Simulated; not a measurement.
# Optical spectrum of InSe (model structure), level by level, part 2 of 2

Settings are changed, step by step, from a base run on InSe (model structure). The cell was made here by substitution or stacking, whether or not such a phase is known.

DFT, PBE, plane-wave PAW, default files, scalar-relativistic, independent-particle optical response without local fields.

So far. Step 5 (Biaxial strain, x -2.0 %, y -2.0 %): The static polarisability goes from 5.10 to 5.03 Å, the least direct gap goes from 1.47 to 1.72 eV, the onset goes from 1.86 to 2.00 eV and the strongest peak goes from 4.19 to 3.92 eV, at about the same cost. Step 7 (Functional LDA): The static polarisability goes from 5.10 to 5.45 Å, the least direct gap goes from 1.47 to 1.32 eV, the onset goes from 1.86 to 1.68 eV and the strongest peak goes from 4.19 to 4.05 eV, at about the same cost.

### 8. Functional PBEsol

Another local or semilocal functional on the same cell shows how much of the result is the choice of functional.

This step: DFT, PBEsol, plane-wave PAW, default files, scalar-relativistic, independent-particle optical response without local fields.

input.yaml reads:

```yaml
crystal:
  lattice:
    - [4.0830832647, -5.8e-09, 0.0]
    - [2.0415416374, 3.5360538301, 0.0]
    - [0.0, 0.0, 20.38]
  atoms:
    - { symbol: In, position: [0.0, 0.0, 0.4306943564] }
    - { symbol: In, position: [0.0, 0.0, 0.5693056436] }
    - { symbol: Se, position: [0.6666666667, 0.6666666667, 0.6318699145] }
    - { symbol: Se, position: [0.6666666667, 0.6666666667, 0.3681300855] }
kpoints:
  mp_grid: { grid: [8, 8, 1] }
scf:
  occupations: { method: fixed }
hamiltonian:
  xc: pbesol
  pseudopotentials: { kind: paw }
output:
  optics:
    e_range: [0, 15]
    de: 0.05
    sigma: 0.1
    nscf_kmesh: { grid: [15, 15, 1] }
    bands: { spectra_wanted_up_to: 15 }
```

On the command line:

```sh
$ dft run input.yaml --threads 4 --pin off --max-ram 8192MiB --backend cpu --events-out ev --progress --plain --runs-dir out
```

Numbers of over 12 decimals in the logs are rounded to 6 here.

What it wrote:

```text
[...]
Crystal: 4 atoms, lattice volume = 294.246 Å³
Basis set: ecut = 420 eV, 5733 PW (Γ)
Bands: 35, of which v1, the nominal top of the filled ones, is band 29 counted from 1 (28 counted from 0)
[...]
k-points: 10 of 64 (time reversal used)
[...]
SCF 1 converged in 10 iterations: F = -21901.071643 eV  dr2 = 1.36e-12
[...]
SCF converged after 10 iterations
Free energy (F): -21901.071643 eV
[...]
Fermi energy:    -1.027308 eV
[...]
(head of the table of spectra)
# eps_inf(xx yy zz) = 4.241780 4.241780 4.236569
# eps_inf_bands = all
# eps_inf_summed_bands(xx yy zz) = 4.195336 4.195336 4.190151
# eps_inf_completed(xx yy zz) = 4.241780 4.241780 4.236569
# k_sum = mesh_cells
# eps2_relative_error = 0.0011
# eps_inf_relative_error = 0.0039
# f_sum_n_eff(xx yy zz) = 23.729847 23.729847 23.709727 of n_electrons = 58.000000
# f_sum_n_eff_momentum_only(xx yy zz) = 19.253661 19.253661 19.209305
# n_bands = 91
# n_bands_set_by = photon_energy
# valid_up_to_ev = 20.750941
# evaluated_top_ev = 70.250000
# all_electron_strengths = true
# band_completion = completed
# lanczos_steps = 7
# wanted_up_to_ev = 15.000000
# change_inside_cells = 0.0008 (estimated)
```

It took 42 s on 4 threads of Intel Xeon Platinum 8488C (Sapphire Rapids), shared host; peak memory 1.6 GiB; 2.7 min of CPU time.

Numbers from this step:

```
static polarisability along x                         : 5.257 Å
onset (0.5 % absorbance, or the direct gap if higher) : 1.803 eV
strongest absorbance peak                             : 3.828 eV
peak absorbance                                       : 25.13 %
least direct gap on the mesh                          : 1.418 eV
spectra valid up to                                   : 20.75 eV
electrons in the f-sum                                : 23.73
```

The absorbance of the free sheet has structure finer than the step of the table below, so its rows give means over 1 eV, whole bins alone (the curve runs from 0 to 15 eV). Peaks (eV: height): base run 4.2: 24.8, 5.0: 16.6, 6.1: 21.5, 8.9: 9.60; functional PBEsol 3.9: 25.0, 5.0: 16.8, 6.0: 21.5, 8.9: 9.50.

The runs together. Absorbance of the free sheet against photon energy; means over each step:

```csv
photon energy (eV),base run (%),functional PBEsol (%)
1,0,0
2,1.55,1.69
3,7.20,7.96
4,22.1,22.3
5,14.0,14.0
6,17.0,17.2
7,11.3,10.9
8,7.66,7.43
9,7.16,7.08
10,5.79,5.67
11,3.98,3.88
12,2.80,2.71
13,2.58,2.50
14,3.18,3.20
```

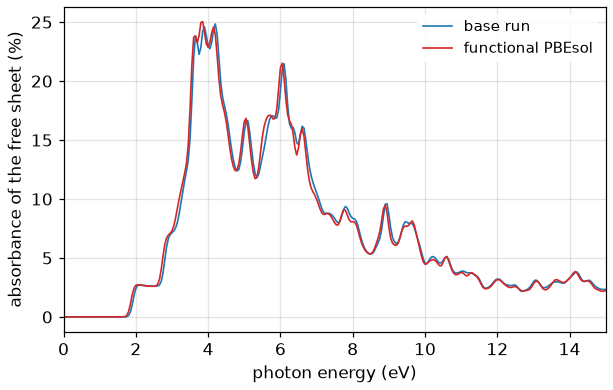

Absorbance of the free sheet, plotted against photon energy.

The static polarisability goes from 5.10 to 5.26 Å, the least direct gap goes from 1.47 to 1.42 eV, the onset goes from 1.86 to 1.80 eV and the strongest peak goes from 4.19 to 3.83 eV, at about the same cost.

### 9. Cost and result

Missteps, static runs and runs along another axis are left out of this table.

Times are for 4 threads of Intel Xeon Platinum 8488C (Sapphire Rapids), shared host. Results by setting:

```csv
no.,run,least direct gap on the mesh (eV),static polarisability along x (Å),"onset (0.5 % absorbance, or the direct gap if higher) (eV)",strongest absorbance peak (eV),time,memory (GiB)
1,spectrum,1.474,5.099,1.857,4.193,44 s,1.6
2,spin-orbit coupling,1.429,5.133,1.738,4.130,6.2 min,3.7
3,"biaxial strain, x -2.0 %, y -2.0 %",1.721,5.034,1.995,3.917,40 s,1.5
4,functional LDA,1.322,5.449,1.679,4.048,43 s,1.6
5,functional PBEsol,1.418,5.257,1.803,3.828,42 s,1.6
```

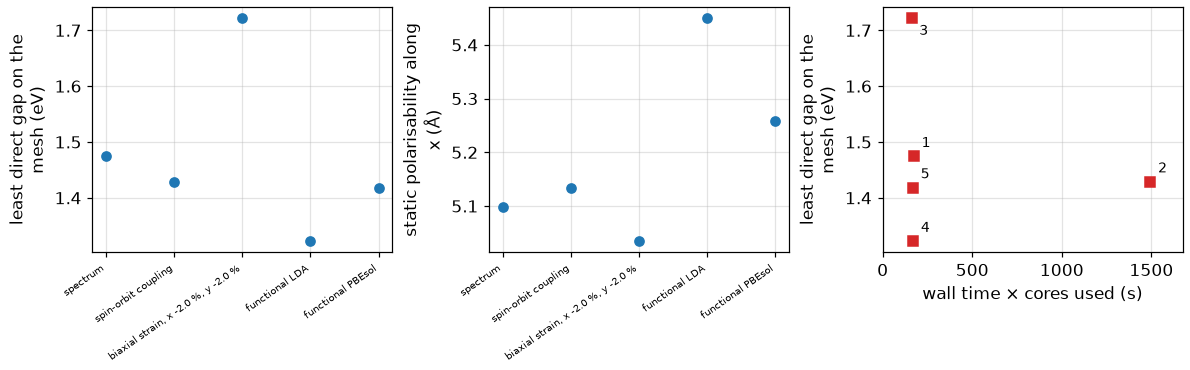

The series as plots; the last panel sets the first result against cost, with the runs numbered as in the table.

### 10. Summary of results

```json
{"static polarisability along x": "5.10 Å", "onset (0.5 % absorbance, or the direct gap if higher)": "1.86 eV", "strongest absorbance peak": "4.19 eV", "peak absorbance": "24.9 %"}
```

In words: The static polarisability, missteps apart, moves most in “functional LDA” (+7 %), “functional PBEsol” (+3 %) and “biaxial strain, x -2.0 %, y -2.0 %” (-1 %). It changes by under 1 % in “spin-orbit coupling”. In the base run the highest peak of the absorbance is 24.9 % of normally incident light, at 4.19 eV (E ∥ x, up to 15 eV). Across the runs of step 9 the least direct gap on the mesh runs from 1.32 eV (functional LDA) to 1.72 eV (biaxial strain, x -2.0 %, y -2.0 %), while the wall time spans a factor of 9.2. Excitons and phonon-assisted transitions are missing, and so are local fields; PBE gaps are as a rule too small, which pulls the onset down and the polarisability up. In the base run ε includes the program's bounded estimate of what the bands above those summed add. Spin-orbit coupling is left out of the base run although heavy atoms are present. In the base run the cell is 20.4 Å high, and the in-plane polarisability is (ε − 1) times that height over 4π; a run in another cell uses its own height.

[Logs are printed without paths, hosts, clocks, repeated set-up lines and the standing remarks that a program may print on its own settings, such as how far it seeks lower states.]

[Hosts, paths, dates, database ids (printed as entryN), source tags and the programs' standing remarks are cut or masked in the printed files.]
